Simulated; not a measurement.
# Single-point calculation of Ga32As15P16F (part 1 of 2)

The run: single-point calculation of Ga32As15P16F (defect cell, 64 atoms in the cell). Method and program: DFT PBE, scalar-relativistic, plane waves, PAW, spin-polarised.

The structure derives from a Materials Project entry.

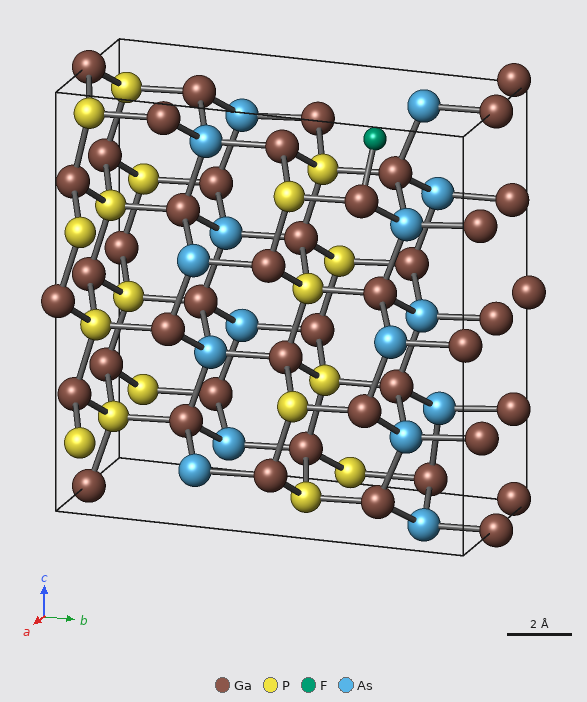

The structure (ball-and-stick view of the cell of the calculation, seen slightly off an axis).

Input file:
```yaml
crystal:
  lattice:
    - [-7.860437, 1.0e-06, 1.0e-06]
    - [1.965109, 1.134556, -12.83453]
    - [1.0e-06, -13.614677, 0.0]
  atoms:
    - { symbol: Ga, position: [0.6230794411, 0.496675043, 0.8754823711] }
    - { symbol: Ga, position: [0.1253262639, 0.5069357245, 0.8796779311] }
    - { symbol: Ga, position: [0.3761594583, 0.5045944044, 0.6264482927] }
    - { symbol: Ga, position: [0.2558784801, 0.0045089559, 0.755051021] }
    - { symbol: Ga, position: [0.8739606715, 0.502237646, 0.6231987272] }
    - { symbol: Ga, position: [0.7593776642, 0.0047675691, 0.7566459391] }
    - { symbol: Ga, position: [0.1265280513, 0.5059191276, 0.3750496208] }
    - { symbol: Ga, position: [0.0065627368, 0.0064349046, 0.5028831898] }
    - { symbol: Ga, position: [0.6260539709, 0.5058916366, 0.3735241562] }
    - { symbol: Ga, position: [0.5074738872, 0.0041908376, 0.5038024629] }
    - { symbol: Ga, position: [0.8791280244, 0.5081776861, 0.12356338] }
    - { symbol: Ga, position: [0.7585081988, 0.0081236142, 0.2498066194] }
    - { symbol: Ga, position: [0.3595765465, 0.5140197954, 0.1223324397] }
    - { symbol: Ga, position: [0.2591368326, 0.008251655, 0.2563964253] }
    - { symbol: Ga, position: [0.5222180955, 0.0066517549, 0.0004319682] }
    - { symbol: Ga, position: [0.0354125837, -0.0256353989, 0.0102349493] }
    - { symbol: Ga, position: [0.825389253, 0.2370736303, 0.9412714661] }
    - { symbol: Ga, position: [0.3152696543, 0.2451427695, 0.93982956] }
    - { symbol: Ga, position: [0.5633408697, 0.2441445041, 0.6895680762] }
    - { symbol: Ga, position: [0.4311755897, 0.7447585503, 0.8138822485] }
    - { symbol: Ga, position: [0.0641474836, 0.2475745622, 0.6896216703] }
    - { symbol: Ga, position: [0.9135938226, 0.7367032109, 0.8071781803] }
    - { symbol: Ga, position: [0.3155247102, 0.2489604731, 0.4396898174] }
    - { symbol: Ga, position: [0.1812004225, 0.7464778832, 0.5654442387] }
    - { symbol: Ga, position: [0.8142382566, 0.246512818, 0.4369716072] }
    - { symbol: Ga, position: [0.683420669, 0.7467505572, 0.5589891855] }
    - { symbol: Ga, position: [0.0654781086, 0.2468961518, 0.1870005065] }
    - { symbol: Ga, position: [0.9436235691, 0.7488523921, 0.3114139226] }
    - { symbol: Ga, position: [0.5631225345, 0.2516263354, 0.1867798767] }
    - { symbol: Ga, position: [0.4405408858, 0.748993856, 0.306289139] }
    - { symbol: Ga, position: [0.6638840675, 0.7379334847, 0.0575492949] }
    - { symbol: Ga, position: [0.1503279699, 0.7874247797, 0.0516272759] }
    - { symbol: P, position: [0.7971899655, 0.0506878799, 0.9296400931] }
    - { symbol: P, position: [0.2789935912, 0.061172825, 0.926067541] }
    - { symbol: P, position: [0.5217282701, 0.0604152536, 0.6757337586] }
    - { symbol: P, position: [0.3906686022, 0.5607122704, 0.7982207253] }
    - { symbol: P, position: [0.0211656201, 0.0632104178, 0.6748956355] }
    - { symbol: P, position: [0.8862024541, 0.5555521969, 0.7958607394] }
    - { symbol: P, position: [0.2738573194, 0.0657337353, 0.4269569841] }
    - { symbol: P, position: [0.1401265634, 0.5626015797, 0.547352626] }
    - { symbol: P, position: [0.7704548989, 0.0626447007, 0.4225590719] }
    - { symbol: P, position: [0.6394364442, 0.5631070804, 0.5455740479] }
    - { symbol: P, position: [0.0260105644, 0.0626696831, 0.1730392899] }
    - { symbol: P, position: [0.8918236404, 0.5648132064, 0.2959385542] }
    - { symbol: P, position: [0.5216226001, 0.0668969772, 0.1723829431] }
    - { symbol: P, position: [0.3898581776, 0.5653968061, 0.2949535051] }
    - { symbol: P, position: [0.6332335272, 0.5571833622, 0.0459804419] }
    - { symbol: P, position: [0.1302343102, 0.5874131312, 0.0439740561] }
    - { symbol: F, position: [0.8442606868, 0.7591160633, 0.949935134] }
    - { symbol: As, position: [0.444693813, 0.8170536103, 0.9836599815] }
    - { symbol: As, position: [0.6933060351, 0.8138731677, 0.7318290753] }
    - { symbol: As, position: [0.5872576609, 0.3046370543, 0.8627541066] }
    - { symbol: As, position: [0.1913254759, 0.8118402718, 0.7417081358] }
    - { symbol: As, position: [0.08441721, 0.3144139627, 0.8620349951] }
    - { symbol: As, position: [0.4474421846, 0.8131339406, 0.482347871] }
    - { symbol: As, position: [0.3317700197, 0.3139275822, 0.6119860886] }
    - { symbol: As, position: [0.9528705018, 0.8149868681, 0.4842127082] }
    - { symbol: As, position: [0.8288184472, 0.3115398862, 0.6095662615] }
    - { symbol: As, position: [0.2061876951, 0.817934455, 0.2313652892] }
    - { symbol: As, position: [0.0817822311, 0.3140277492, 0.3597872759] }
    - { symbol: As, position: [0.713637643, 0.8155016194, 0.2274799708] }
    - { symbol: As, position: [0.5810982682, 0.3151411503, 0.3596453219] }
    - { symbol: As, position: [0.8334373716, 0.3156498465, 0.1098522612] }
    - { symbol: As, position: [0.3270085115, 0.3201921024, 0.1089783147] }
magnetization:
  spin_polarized: true
basis:
  ecutwfc: 420
  fft_grid_basis: typed
kpoints:
  mp_grid: { grid: [2, 1, 1] }
hamiltonian:
  xc: pbe
  pseudopotentials: { kind: paw }
scf:
  occupations: { method: gaussian, width: 0.05 }
  n_extra_bands: 23
output:
  forces: true
  stress: false
  eigenvalues: true
  bader: false
  write_density: false
  volumetric_format: npy
  populations: true
  band_densities: [{ e_range: [-1.1, -0.49] }, { e_range: [0.49, 1.1] }]
  dos:
    e_range: [-30, 8]
    de: 0.02
    method: { smearing: { sigma: 0.03, scheme: gaussian } }
    projected: { site_lists: { As: [As], F: [F], Ga: [Ga], P: [P] } }
checkpoint:
  read: start.run
  write: ck
  compress: false
  write_wavefunctions: false
  write_every: 100000
```

Hardware: 8 threads of Arm Neoverse V1, 24 GiB of memory available, shared host.

Launched with:
```bash
dft run input.yaml --threads 8 --pin off --max-ram 16384MiB --backend cpu --events-out ev --progress --plain --runs-dir out
```

Output:
```
Warning: checkpoint.read: spin seed differs: saved 52ca8cf5e7ed…, current ec00cef56297…; the loaded state replaces the seed-built initial guess (but the starting_ns of a DFT+U solve that opens without the state's occupation matrices), so the run may converge into the producing seed's basin, or, where the symmetry group that follows from this deck's starting moments and starting_ns does not hold the saved magnetisation, lose that magnetisation at its first build. Where atoms have moved since the state was saved, this difference can also decide whether moments are moved with them. A self-consistent run of this deck without the state starts from its starting moments and, under a DFT+U term, its starting_ns
scf.n_extra_bands = 23 over 364 filled bands (N_el = 728.0): the run solves 387 bands
Engine: dft, aarch64-unknown-linux-gnu
Pseudopotentials: kind: paw
Pseudopotential: Ga, paw, valence charge 13, recommended cutoff 420 eV (normal), Ga.paw
Pseudopotential: P, paw, valence charge 5, recommended cutoff 420 eV (normal), P.paw
Pseudopotential: F, paw, valence charge 7, recommended cutoff 420 eV (normal), F.paw
Pseudopotential: As, paw, valence charge 15, recommended cutoff 420 eV (normal), As.paw
Functional definition: PBE
  parameter kappa = 0.804
  parameter beta = 0.06672455060314922
  exchange = pbe_x(kappa = kappa, mu = beta*pi^2/3)
  correlation = pbe_c(beta = beta)
Crystal: 64 atoms, lattice volume = 1373.517 Å³
Basis set: ecut = 420 eV, 26857 PW (Γ), exchange–correlation on 108×180×192 points (8 copies of the dense FFT grid, shifted against one another)
Bands: 387, of which v1, the nominal top of the filled ones, is band 364 counted from 1 (363 counted from 0)
Symmetry: 1 space group operations
Space group: P1 (ITA 1), of the structure as read, at distance tolerance 1.1e-4 Å
k-points: 2
Non-local potential: Ga, projectors of the file, l = 0: 2, l = 1: 2, l = 2: 3, l = 3: 1
Non-local potential: P, projectors of the file, l = 0: 2, l = 1: 2, l = 2: 2
Non-local potential: F, projectors of the file, l = 0: 2, l = 1: 2, l = 2: 1
Non-local potential: As, projectors of the file, l = 0: 2, l = 1: 2, l = 2: 3, l = 3: 1
PAW form: soft (Blöchl's): semilocal exchange-correlation on the pseudo side does not see the compensation charge
PAW one-centre angular grid: Ga, 590 points (default); XC on 64 Gauss nodes
PAW one-centre angular grid: P, 110 points (default); XC on 64 Gauss nodes
PAW one-centre angular grid: F, 110 points (default); XC on 64 Gauss nodes
PAW one-centre angular grid: As, 590 points (default); XC on 64 Gauss nodes
Initial density: read from a saved state, or passed on in memory by an earlier SCF of this step, an earlier step, the calling program or the single point that the run made first
Stability of the state it starts from, as read at its close in the collinear treatment: not read negative (Ritz values of 1 − χ₀K, real part plus size of imaginary part, from 0.93 to 1.0, by its mixing steps under no symmetry); its run was given moments
Initial wavefunctions: pseudopotential atomic-orbital guess
Functional: x = pbe(κ = 0.804, μ = 0.2195149727645171), c = pbe(β = 0.06672455060314922)
iter 1 solved again at ethr=2.97e-8 eV; its pass at ethr=3.10e-3 eV (dr2=2.16e-4 eV) is discarded
SCF iter   1: F=—  HF=-206819.053165 eV  |F-HF|=—  |Δ(HF+E_count)|=         —  Δρ=6.27e-7 (↑6.26e-7 ↓6.27e-7)  dr2=2.29e-8  dr2_m=6.00e-11  M=0.000 μB ∫|m|=0.000 μB  β_m=0.30  ethr=2.97e-8  ⟨swp⟩=4.5  Hψ=11034  notcnv=0
preconditioner: auto → Resta (q_TF=auto, 2.454 Å⁻¹)  ε∞=4.6  [insulator: Δε(μ)=1.008 eV  Ē_g=12.711 eV  σ=0.050 eV  W_gap=1.00  n_scr=332 (ndim 8)  ℏωp=24.1 eV  f_vac=0.035  D(μ)=0.00/eV (n_scr^D=0)  ε∞_Penn≈4.6]
spin=Collinear: Resta preconditioning applied to the charge; magnetization (m = ρ↑ − ρ↓) channel mixes plain (no charge-response kernel on spin).
SCF iter   2: F=—  HF=-206819.053287 eV  |F-HF|=—  |Δ(HF+E_count)|=   1.22e-4  Δρ=4.05e-7 (↑4.00e-7 ↓4.05e-7)  dr2=1.16e-8  dr2_m=3.02e-11  M=0.000 μB ∫|m|=0.000 μB  β_m=0.38  ethr=3.14e-12  ⟨swp⟩=9.0  Hψ=7028  notcnv=0
SCF iter   3: F=-206819.053287 eV  HF=-206819.053287 eV  |F-HF|=8.35e-9  |Δ(HF+E_count)|=   7.07e-9  Δρ=2.84e-7 (↑2.79e-7 ↓2.84e-7)  dr2=5.91e-9  dr2_m=9.47e-12  M=0.000 μB ∫|m|=0.000 μB  ethr=1.59e-12  ⟨swp⟩=2.0  Hψ=4524  notcnv=0
SCF 1 converged in 3 iterations: F = -206819.053287 eV  dr2 = 5.91e-9
  greatest PAW one-centre occupation: 0.999 electrons in one spin orbital (limit 2), on the As atom at site 58 (counted from 0), in its partial waves of l = 2
NSCF: frozen V_eff on 2 k-points
SCF converged after 3 iterations
Magnetization: 0.0000 μB (364.0000 up, 364.0000 down)
Absolute magnetization: 0.0000 μB (∫|ρ↑−ρ↓|, with the PAW one-centre terms)
Spin contamination: 0.0000 ħ² per cell (⟨S²⟩ above its minimum at these occupations)
Per-site moments (μB) at R_I (Å): [(-7.647955646043304e-9, 0.9830103795718286), (-8.971914493436812e-9, 0.9834874989223485), (-1.7815891550203306e-10, 0.9843290607791616), (-8.575772410167756e-9, 0.9813471734572438), (-3.579283043316725e-9, 0.9854861845542686), (-1.0387019647728004e-8, 0.9843758357479054), (-3.815040439142157e-9, 0.9868873613326345), (-5.062476144639878e-9, 0.9863758377299814), (-4.218269574281193e-9, 0.9870959166383239), (-2.934648108018084e-9, 0.9848615468528362), (-1.616691943649325e-8, 0.9862741101591884), (-8.367287258128124e-9, 0.9846284717383774), (-4.838940314940075e-9, 0.985379041528508), (-9.700098395616542e-9, 0.9794538351885428), (-1.94342559321166e-8, 0.9806938719406116), (3.745780253369698e-8, 0.9955374689351659), (-3.819390581033175e-9, 0.9888156150792159), (-4.3884297764410275e-9, 0.9745309190993853), (-3.7305276679146364e-9, 0.972843569466898), (-1.2789129703502904e-8, 0.9745509822746605), (-2.439671391293166e-9, 0.9761273076022298), (2.6412147906380978e-8, 0.8361700973493007), (-3.558844566587809e-9, 0.970244357040251), (-5.715828693723201e-10, 0.9737394658337186), (-1.9830555138989733e-9, 0.9734817485235402), (-3.6792223340333904e-9, 0.9723312012020215), (-3.241156734594178e-9, 0.9756050324477955), (-7.552430566149333e-9, 0.9745294324886197), (-1.7561070760976004e-9, 0.9781360788768205), (-5.936088094991196e-9, 0.9723861110636286), (2.1066827738769326e-8, 0.8439116236045369), (-1.4486365448783756e-8, 1.0202212655793657), (3.1732116851291054e-8, 0.9806938719406116), (2.1729687551525254e-8, 0.9745309190993853), (-1.1164715763887145e-8, 0.972843569466898), (-9.764510974767307e-9, 0.9745509822746605), (-6.294664158463514e-9, 0.9761273076022298), (1.842106008154974e-8, 0.9610457716594386), (-1.5293377430721784e-8, 0.970244357040251), (-1.3417234258516354e-8, 0.9737394658337186), (-7.013170049423352e-9, 0.9734817485235402), (-1.2978395488632198e-8, 0.9723312012020215), (9.248664305907532e-9, 0.9756050324477955), (-1.2256793209467741e-8, 0.9745294324886197), (-7.749245141616015e-9, 0.9781360788768205), (-1.4139477335049127e-8, 0.9723861110636286), (2.425697077735964e-8, 0.9582962023025908), (7.287995553703599e-8, 0.9834874989223485), (5.740658954021718e-8, 0.8361700973493007), (2.9738952056262407e-8, 0.9900226414077579), (1.055653395224003e-8, 0.990610895183743), (-1.381480516131843e-9, 0.9975494224591133), (5.338539170249733e-9, 1.0045936417569488), (-4.42775031139344e-9, 1.001128163070619), (-2.9526585449858027e-9, 1.003581663251327), (1.4222559473610667e-9, 0.9983409651609014), (-4.140131958693656e-9, 1.0016865227314469), (3.811893577765067e-9, 1.0000119437258421), (3.848465750185929e-9, 0.999278529823308), (1.1597227439631713e-10, 1.0023167684396888), (1.2180160457743682e-8, 1.0082995986746315), (-3.2960807983174597e-10, 0.999390612311159), (-5.29961455616335e-10, 1.0010862230014657), (-5.18555950327765e-9, 0.9976444216079515)]
Free energy (F): -206819.053287 eV
Harris-Foulkes:  -206819.053287 eV  (|F-HF|=8.35e-9)
Internal energy: -206819.053287 eV  (E = F + TS)
E sigma→0 (E₀):  -206819.053287 eV
Fermi energy:    8.045301 eV
--- Per-component energies (eV) ---
  E_band       = -5843.842333
  E_kinetic    = 6581.082874
  E_local      = -100940.112394  (includes V_loc(G=0)·N_el)
  E_nonlocal   = 4154.736365
  E_hartree    = 49180.836743
  E_xc         = -4459.306490
  E_vxc        = -4115.205142  (∫ρ·V_xc dr)
  E_paw        = -100493.548347  (= ΣΔE_a)
  E_vpaw       = -9886.013958  (= ΣTr[D̂ρ^β])
  E_aug_tail   = -0.001616  (compensation charges beyond the density's cutoff)
  E_ewald      = -60842.740422
  E_smearing   = -0.000000  (= −TS)
  E_closure    = 0.000000  (closes the sum)
  Σ components = -206819.053287   (vs F -206819.053287, Δ=0.00e0)
--- Forces (eV/Å), atoms counted from 1 ---
  atom   1  Ga    -0.00007516    -0.00229083     0.00116840
  atom   2  Ga    -0.00286815    -0.00901710     0.00363393
  atom   3  Ga    -0.00168338     0.00070704    -0.00132268
  atom   4  Ga     0.00006294    -0.00165401    -0.00241428
  atom   5  Ga     0.00272311     0.00299726     0.00652351
  atom   6  Ga     0.00028156    -0.00205651    -0.00020770
  atom   7  Ga    -0.00233539     0.00265642     0.00282723
  atom   8  Ga    -0.00117110     0.00042322     0.00372369
  atom   9  Ga     0.00363247     0.00346247     0.00066076
  atom  10  Ga     0.00023326     0.00096852     0.01064742
  atom  11  Ga    -0.00360410     0.00046122    -0.00912781
  atom  12  Ga    -0.00045797     0.00272801     0.00491121
  atom  13  Ga     0.00769272     0.00367625     0.00623290
  atom  14  Ga     0.00408654    -0.00031345     0.01157365
  atom  15  Ga    -0.00243286    -0.00212027    -0.00341227
  atom  16  Ga    -0.00985584    -0.00949346     0.03991554
  atom  17  Ga     0.00033605     0.00198814     0.00567367
  atom  18  Ga    -0.00319118     0.00069109     0.00624560
  atom  19  Ga    -0.00321907    -0.00176561    -0.00117423
  atom  20  Ga    -0.00530269     0.00287158     0.00443313
  atom  21  Ga     0.00280959     0.00096640    -0.00130238
  atom  22  Ga    -0.00065515    -0.03146553    -0.01528226
  atom  23  Ga    -0.00020690     0.00186486     0.00187275
  atom  24  Ga    -0.00755352     0.00326416    -0.00908316
  atom  25  Ga    -0.00219161     0.00216717    -0.00399722
  atom  26  Ga     0.00693730    -0.00125082    -0.01096291
  atom  27  Ga     0.00066073    -0.00288159     0.00635186
  atom  28  Ga     0.00295469     0.00876457     0.00077730
  atom  29  Ga     0.00386606     0.00179330    -0.00642432
  atom  30  Ga     0.00469118    -0.00022572    -0.01416163
  atom  31  Ga    -0.02555643     0.01276730    -0.01373504
  atom  32  Ga     0.01362708     0.00779300    -0.00581407
  atom  33  P     -0.00002615    -0.00610608    -0.01706944
  atom  34  P      0.00376986     0.00163893    -0.01828076
  atom  35  P     -0.00047932    -0.00200933    -0.00138728
  atom  36  P     -0.00008255    -0.00204546    -0.00526875
  atom  37  P      0.00144293     0.00189280     0.00037272
  atom  38  P      0.00426722     0.01290025    -0.01192447
  atom  39  P      0.00205989     0.00296447    -0.00566314
  atom  40  P     -0.00546907    -0.00068388    -0.00563434
  atom  41  P      0.00075813    -0.00501345     0.00170787
  atom  42  P      0.00261420    -0.00318400    -0.00615179
  atom  43  P      0.00506255     0.00257578    -0.01766340
  atom  44  P      0.00009086     0.00619703    -0.00748175
  atom  45  P     -0.00494960     0.00265395     0.01307802
  atom  46  P     -0.00488847    -0.01411701     0.00083338
  atom  47  P      0.00315958    -0.00478560    -0.00655062
  atom  48  P     -0.01221019    -0.00777219    -0.00375233
  atom  49  F      0.01392293     0.03650570     0.02111374
  atom  50  As     0.01008781    -0.03469653     0.01876133
  atom  51  As    -0.00163184     0.00052859     0.01333933
  atom  52  As     0.00113614    -0.00255878    -0.01526211
  atom  53  As     0.01595509    -0.00480975     0.01788464
  atom  54  As    -0.00103937     0.00026472    -0.01293286
  atom  55  As    -0.00018469     0.00577377     0.00937676
  atom  56  As     0.00080058    -0.00177330    -0.00079799
  atom  57  As    -0.00167932     0.00129469     0.00620328
  atom  58  As     0.00018788    -0.00550179     0.00514185
```

Timing: the run behind this (64 atoms in its input, 3 SCF iterations) took 3.6 min (wall time) on 8 threads of Arm Neoverse V1. The machine was shared, and the program was a development build.
